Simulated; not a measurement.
# RbCl: thermopower against doping

RbCl (space group Fm3̄m, No. 225); a = 6.548 Å. Bands from Quantum ESPRESSO (PBEsol, 14 × 14 × 14 k-points) were interpolated to a fine mesh. The Boltzmann equation is solved for rigid bands with a constant relaxation time τ.

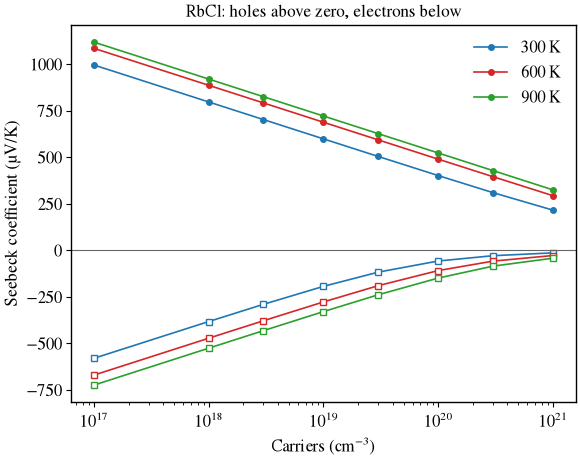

**Which carriers give the larger |S| at 300 K and 10²⁰ cm⁻³?** Holes: 401 µV/K against 58 µV/K.

**What is S of electrons at 10¹⁹ cm⁻³ and 300 K?** About −194 µV/K.

**What does heating to 900 K do to it?** |S| rises to 330 µV/K.

**Why does |S| fall with doping?** More carriers bring the Fermi level closer to the band of the electrons or into it, so that each carries less energy relative to the Fermi level.

A crystal with so wide a gap can hardly be doped like this; the curves show what its bands alone would give.

Values given without a source come from calculations.

Measured cost of this study's runs, whether or not they are used above (RbCl, 2 atoms), on shared hosts:

| program | run | level | k-mesh | cutoff | dense mesh | hardware | runs | wall time |
| --- | --- | --- | --- | --- | --- | --- | --- | --- |
| Quantum ESPRESSO's pw.x | SCF | PBEsol | 6×6×6 | 58 Ry | – | 4 MPI ranks of Intel Xeon 6975P-C (Granite Rapids) | 8 | 4.1 to 7.1 s each |
| Quantum ESPRESSO's pw.x | states at fixed density | PBEsol | 18×18×18 | 58 Ry | 18×18×18 | 4 MPI ranks of Intel Xeon 6975P-C (Granite Rapids) | 1 | 35 s |
| Quantum ESPRESSO's pw.x | bands at fixed density | PBEsol | – | 58 Ry | – | 4 MPI ranks of Intel Xeon 6975P-C (Granite Rapids) | 7 | 1.7 to 20 s each |
| Quantum ESPRESSO's ph.x | phonons by linear response | PBEsol | 6×6×6 | 58 Ry | – | 4 MPI ranks of Intel Xeon 6975P-C (Granite Rapids) | 1 | 53 s |
| Quantum ESPRESSO's dynmat.x | zone-centre modes, IR and Raman | PBEsol | 6×6×6 | 58 Ry | – | 1 thread of Intel Xeon 6975P-C (Granite Rapids) | 2 | 0.72 to 0.79 s each |
| Quantum ESPRESSO's pw.x | SCF | PBEsol, spin-orbit | 6×6×6 | 58 Ry | – | 4 MPI ranks of Intel Xeon 6975P-C (Granite Rapids) | 1 | 15 s |
| Quantum ESPRESSO's pw.x | states at fixed density | PBEsol, spin-orbit | 14×14×14 | 58 Ry | 14×14×14 | 4 MPI ranks of Intel Xeon 6975P-C (Granite Rapids) | 1 | 68 s |
| Quantum ESPRESSO's pw.x | bands at fixed density | PBEsol, spin-orbit | – | 58 Ry | – | 4 MPI ranks of Intel Xeon 6975P-C (Granite Rapids) | 1 | 81 s |
| Quantum ESPRESSO's pw.x | SCF | PBEsol | 6×6×6 | 40 Ry | – | 4 MPI ranks of Intel Xeon 6975P-C (Granite Rapids) | 1 | 4.6 s |
| Quantum ESPRESSO's pw.x | states at fixed density | PBEsol | 14×14×14 | 40 Ry | 14×14×14 | 4 MPI ranks of Intel Xeon 6975P-C (Granite Rapids) | 1 | 8.6 s |
| Quantum ESPRESSO's pw.x | bands at fixed density | PBEsol | – | 40 Ry | – | 4 MPI ranks of Intel Xeon 6975P-C (Granite Rapids) | 1 | 11 s |

Each time is that of one step. Some steps read the files of earlier runs, which need not all be listed here.

[This study's Quantum ESPRESSO runs used version 7.5.]
